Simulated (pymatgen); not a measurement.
# Ca₇H₁₂Cl₂: X-ray and neutron lines compared

Ca₇H₁₂Cl₂, hexagonal, space group P6̄ (No. 174), with a = 9.315 Å and c = 3.672 Å (computed by DFT). Both patterns were computed from this one structure by kinematic theory, for X-rays of 0.2066 Å and neutrons of 1 Å (nuclear scattering alone). The axis Q = 4π sin θ/λ doesn’t depend on the wavelength, so lines of the same planes stand at the same place.

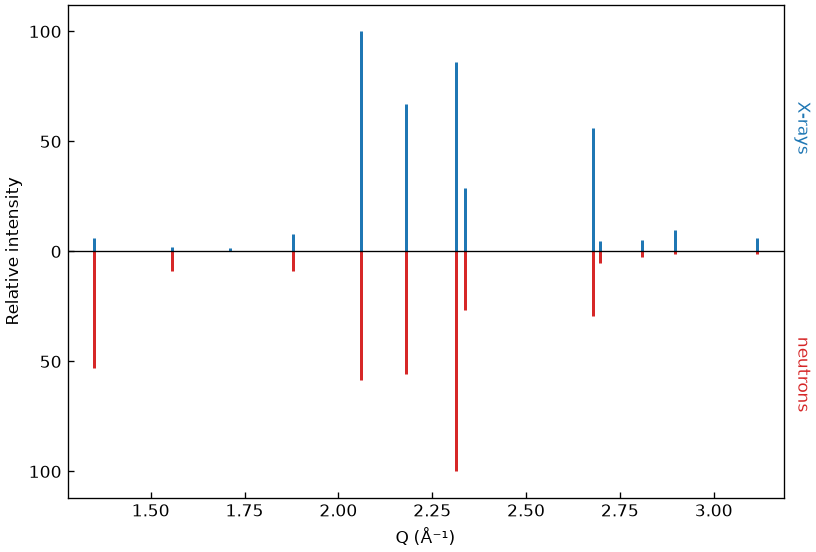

In the range that both cover, (210) (d = 3.049 Å) is the strongest line with X-rays and (201) (d = 2.715 Å) with neutrons. (110) goes from 6 % with X-rays to 53 % with neutrons. (210) goes from 100 % with X-rays to 58 % with neutrons. X-rays scatter from electrons, so Ca with 20 of them outweighs H with 1, and the atoms' scattering falls off towards high Q. Neutrons scatter from nuclei, without such a fall-off, and with scattering lengths that have nothing to do with the number of electrons: 4.7 fm for Ca, 9.6 fm for Cl and −3.7 fm for H. The negative sign of H means a phase opposite to that of the other nuclei. Both patterns are scaled to their strongest line in the range shown; lines under about 0.5 % are missing. The run says nothing on whether this crystal structure is the stable one.

Wall times of the underlying runs (pymatgen, Ca7H12Cl2), all on 1 thread of Arm Neoverse V1, shared host:

| run | wall time |
| --- | --- |
| X-ray powder pattern | 1.5 s |
| neutron powder pattern | 1.5 s |
